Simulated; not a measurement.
# Preparing SiC (F-43m) as a host crystal, part 2 of 2

Before any defect goes in: SiC (F-43m) at rest, and how it screens a charge.

Plane-wave PAW DFT, r2SCAN; relaxation of the host's cell and atoms (the session's first sound run).

So far, mean electronic dielectric tensor: step 3 (dielectric tensors of the host) 7.06.

## Step 5: Self-consistent run

This step: plane-wave PAW DFT, r2SCAN; single point of the defect-free supercell, a test of its k-points.

System of this step: SiC (F-43m). The cell holds 64 atoms: 32 Si and 32 C. Its edges and angles: a = 8.713 Å, b = 8.713 Å, c = 8.713 Å, α = 90.0°, β = 90.0°, γ = 90.0°.

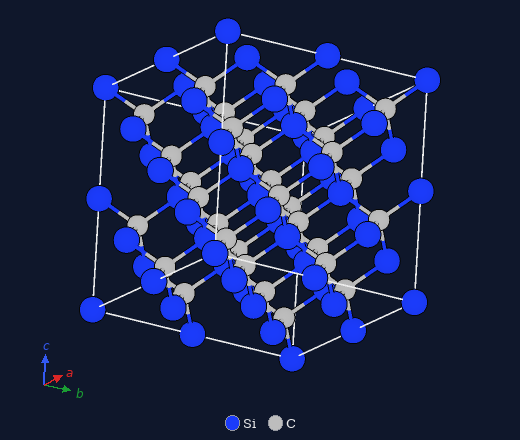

The cell of this step (silicon blue, carbon light grey). Bonds to atoms that aren't drawn are left out. Some periodic images of atoms are drawn too.

File pristine.sampling/input.yaml:

```yaml
crystal:
  lattice:
    - [8.712598651, 0.0, 0.0]
    - [0.0, 0.0, -8.712598651]
    - [0.0, 8.712598651, 0.0]
  atoms:
    - { symbol: Si, position: [0.0, 0.0, 0.0] }
    - { symbol: Si, position: [0.0, 0.25, 0.25] }
    - { symbol: Si, position: [0.25, 0.0, 0.25] }
    - { symbol: Si, position: [0.25, 0.25, 0.0] }
    - { symbol: C, position: [0.125, 0.125, 0.375] }
    - { symbol: C, position: [0.125, 0.375, 0.125] }
    - { symbol: C, position: [0.375, 0.125, 0.125] }
    - { symbol: C, position: [0.375, 0.375, 0.375] }
    - { symbol: Si, position: [0.0, 0.0, 0.5] }
    - { symbol: Si, position: [0.0, 0.25, 0.75] }
    - { symbol: Si, position: [0.25, 0.0, 0.75] }
    - { symbol: Si, position: [0.25, 0.25, 0.5] }
    - { symbol: C, position: [0.125, 0.125, 0.875] }
    - { symbol: C, position: [0.125, 0.375, 0.625] }
    - { symbol: C, position: [0.375, 0.125, 0.625] }
    - { symbol: C, position: [0.375, 0.375, 0.875] }
    - { symbol: Si, position: [0.0, 0.5, 0.0] }
    - { symbol: Si, position: [0.0, 0.75, 0.25] }
    - { symbol: Si, position: [0.25, 0.5, 0.25] }
    - { symbol: Si, position: [0.25, 0.75, 0.0] }
    - { symbol: C, position: [0.125, 0.625, 0.375] }
    - { symbol: C, position: [0.125, 0.875, 0.125] }
    - { symbol: C, position: [0.375, 0.625, 0.125] }
    - { symbol: C, position: [0.375, 0.875, 0.375] }
    - { symbol: Si, position: [0.0, 0.5, 0.5] }
    - { symbol: Si, position: [0.0, 0.75, 0.75] }
    - { symbol: Si, position: [0.25, 0.5, 0.75] }
    - { symbol: Si, position: [0.25, 0.75, 0.5] }
    - { symbol: C, position: [0.125, 0.625, 0.875] }
    - { symbol: C, position: [0.125, 0.875, 0.625] }
    - { symbol: C, position: [0.375, 0.625, 0.625] }
    - { symbol: C, position: [0.375, 0.875, 0.875] }
    - { symbol: Si, position: [0.5, 0.0, 0.0] }
    - { symbol: Si, position: [0.5, 0.25, 0.25] }
    - { symbol: Si, position: [0.75, 0.0, 0.25] }
    - { symbol: Si, position: [0.75, 0.25, 0.0] }
    - { symbol: C, position: [0.625, 0.125, 0.375] }
    - { symbol: C, position: [0.625, 0.375, 0.125] }
    - { symbol: C, position: [0.875, 0.125, 0.125] }
    - { symbol: C, position: [0.875, 0.375, 0.375] }
    - { symbol: Si, position: [0.5, 0.0, 0.5] }
    - { symbol: Si, position: [0.5, 0.25, 0.75] }
    - { symbol: Si, position: [0.75, 0.0, 0.75] }
    - { symbol: Si, position: [0.75, 0.25, 0.5] }
    - { symbol: C, position: [0.625, 0.125, 0.875] }
    - { symbol: C, position: [0.625, 0.375, 0.625] }
    - { symbol: C, position: [0.875, 0.125, 0.625] }
    - { symbol: C, position: [0.875, 0.375, 0.875] }
    - { symbol: Si, position: [0.5, 0.5, 0.0] }
    - { symbol: Si, position: [0.5, 0.75, 0.25] }
    - { symbol: Si, position: [0.75, 0.5, 0.25] }
    - { symbol: Si, position: [0.75, 0.75, 0.0] }
    - { symbol: C, position: [0.625, 0.625, 0.375] }
    - { symbol: C, position: [0.625, 0.875, 0.125] }
    - { symbol: C, position: [0.875, 0.625, 0.125] }
    - { symbol: C, position: [0.875, 0.875, 0.375] }
    - { symbol: Si, position: [0.5, 0.5, 0.5] }
    - { symbol: Si, position: [0.5, 0.75, 0.75] }
    - { symbol: Si, position: [0.75, 0.5, 0.75] }
    - { symbol: Si, position: [0.75, 0.75, 0.5] }
    - { symbol: C, position: [0.625, 0.625, 0.875] }
    - { symbol: C, position: [0.625, 0.875, 0.625] }
    - { symbol: C, position: [0.875, 0.625, 0.625] }
    - { symbol: C, position: [0.875, 0.875, 0.875] }
basis:
  ecutwfc: 500
  xc_grid: 2
hamiltonian:
  xc: r2scan
kpoints:
  mp_grid: { grid: [1, 1, 1] }
scf:
  occupations: { method: fermi_dirac, width: 0.01 }
  max_iter: 80
```

Command:

```sh
dft run input.yaml --threads 4 --pin off --max-ram 9420MiB --backend cpu --events-out ev --progress --plain --runs-dir out
```

Numbers of over 12 decimals in the logs are rounded to 6 here.

Output:

```text
[...]
Crystal: 64 atoms, lattice volume = 661.368 Å³
Basis set: ecut = 500 eV, 16831 PW (Γ), exchange–correlation on 128×128×128 points (8 copies of the dense FFT grid, shifted against one another)
Bands: 192, of which v1, the nominal top of the filled ones, is band 128 counted from 1 (127 counted from 0)
Symmetry: 768 space group operations
[...]
k-points: 1
[...]
SCF iter   1: F=—  HF=-28517.207871 eV  |F-HF|=—  |Δ(HF+E_count)|=         —  Δρ=7.97e-3  dr2=4.44e-1  dr2_τ=6.79e0  ethr=1.77e-3  ⟨swp⟩=6.0  Hψ=820  notcnv=0  defer=23
[...]
SCF iter   3: F=—  HF=-28518.719972 eV  |F-HF|=—  |Δ(HF+E_count)|=   7.11e-3  Δρ=6.59e-4  dr2=2.09e-3  dr2_τ=4.82e-4  ethr=5.83e-5  ⟨swp⟩=2.0  Hψ=255  notcnv=0  defer=11
automatic band count: iteration 3 solves 148 bands in place of 192: the levels show a gap, and the empty bands left out lie too high to hold charge; the band table lists the bands solved (type scf.n_extra_bands for more)
SCF iter   4: F=—  HF=-28518.720314 eV  |F-HF|=—  |Δ(HF+E_count)|=   3.42e-4  Δρ=2.18e-4  dr2=2.70e-4  dr2_τ=4.81e-6  ethr=8.17e-7  ⟨swp⟩=2.0  Hψ=274  notcnv=0  defer=11
[...]
SCF iter   6: F=-28518.721219 eV  HF=-28518.721219 eV  |F-HF|=8.85e-8  |Δ(HF+E_count)|=   3.71e-6  Δρ=6.49e-6  dr2=2.15e-7  dr2_τ=5.83e-9  ethr=2.58e-10  ⟨swp⟩=3.0  Hψ=335  notcnv=0
SCF 1 converged in 6 iterations: F = -28518.721219 eV  dr2 = 2.15e-7
[...]
SCF converged after 6 iterations
Free energy (F): -28518.721219 eV
[...]
Internal energy: -28518.721219 eV  (E = F + TS)
E sigma→0 (E₀):  -28518.721219 eV
Fermi energy:    10.265769 eV
[...]
```

Wall time 3.5 s (4 threads of Arm Neoverse V1, shared host); peak memory 0.89 GiB; 12 s of CPU time.

This step gave:

```yaml
energy_over_dense_mesh: 0.06197 eV/atom
```

## Step 6: Outcome

| Quantity | Value |
| --- | --- |
| primitive cell vectors, lengths | 3.080, 3.080, 3.080 Å |
| electronic dielectric constant | 7.06 |
| static dielectric constant | 10.43 |
| gap on the k-mesh of the response run (PBEsol) | 1.39 eV |
| energy an atom at the zone centre alone less that on the dense mesh | 0.062 eV |

What this shows: The k-mesh can miss the band edges, so this gap is an upper bound at this level. All at zero temperature.

[Logs are printed without paths, hosts, clocks, repeated set-up lines and the standing remarks that a program may print on its own settings, such as how far it seeks lower states.]

[Hosts, paths, dates, database ids (printed as entryN), source tags and the programs' standing remarks are cut or masked in the printed files.]

[Runs of the host that timed out are not shown.]

[For some hosts the program warned that the k-mesh of the response run may be too coarse for force constants and the static dielectric constant; such warnings are not always shown.]

[The program warned that the k-mesh of a response run behind this text may be too coarse: force constants, and the static dielectric constant and all else formed from them, are not shown converged.]
